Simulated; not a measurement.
# MnAs (P6_3/mmc): the Drude term of Re ε in the infrared

Re ε of MnAs (P6_3/mmc) along x at low photon energies is read from one computed spectrum; the carriers' damping was typed as γ = 0.03 eV. x, y and z are the Cartesian axes of the input cell.

Cell: a, b, c = 3.710, 3.710, 5.691 Å (primitive vectors), 4 atoms.

Method: PBE, independent particles, k-mesh 12×12×6 with interpolation inside its cells, Gaussian parameter 0.1 eV.

Launch of the response step: `dft run input.yaml --threads 4 --pin off --max-ram 8192MiB --backend cpu --events-out ev --progress --plain --runs-dir out`. The run took 16.4 min, on 4 threads of Intel(R) Xeon(R) Processor @ 2.50GHz (Skylake/Cascade Lake) (shared host).

```
photon energy E (eV)  wavelength (µm)    Re ε
                0.25             4.96  -298.7
                0.30             4.13  -195.4
                0.35             3.54  -133.2
                0.40             3.10   -93.4
                0.50             2.48   -49.1
                0.60             2.07       ?
                0.70             1.77   -19.9
```

A Drude term over a constant background gives Re ε = ε_b − ωp²/(E² + γ²), linear in 1/(E² + γ²).

Working, on the rows shown:

| x = 1/(E² + γ²) (eV⁻²) | y = Re ε |
| --- | --- |
| 15.7729 | -298.7 |
| 11.0011 | -195.4 |
| 8.10373 | -133.2 |
| 6.21504 | -93.4 |
| 3.98565 | -49.1 |
| 2.03707 | -19.9 |

Means: x̄ = 7.8526, ȳ = -131.62. Σ(x − x̄)(y − ȳ) = -2556, Σ(x − x̄)² = 124.2. Slope = -2556 / 124.2 = -20.59; intercept = ȳ − slope · x̄ = 30.032. The line misses the rows shown by at most 8.

Question: Predict the last column of the withheld row from the fit.

Answer: At x = 2.7709 the line gives y = -27.007. The run gave -28.7, so the interpolation is off by 1.7, 0.6 % of the range in the table.

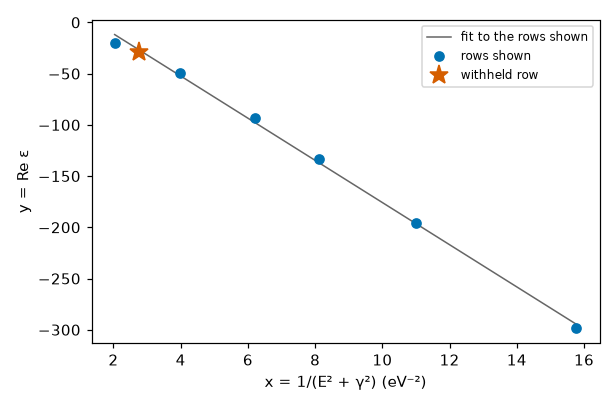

Refitted with all rows, the slope is -20.54 and the intercept 29.431. These give ωp = √(−slope) = 4.53 eV, against 4.74 eV from the program's Fermi-surface sum, and an intercept of 29.4. Taking the program's Drude term off the rows leaves 56 at the lowest energy and 26 at the highest, so the background isn't constant: interband transitions lie in or near the window, and neither fitted number can be trusted. The cell comes from an older database entry, whose edges can be off by a per cent or so. The values come from a sum over the points of one k-mesh and carry its error, which is largest for Fermi-surface quantities. Spin-orbit coupling is left out.

[Logs are printed without paths, hosts, clocks, repeated set-up lines and the standing remarks that a program may print on its own settings, such as how far it seeks lower states.]
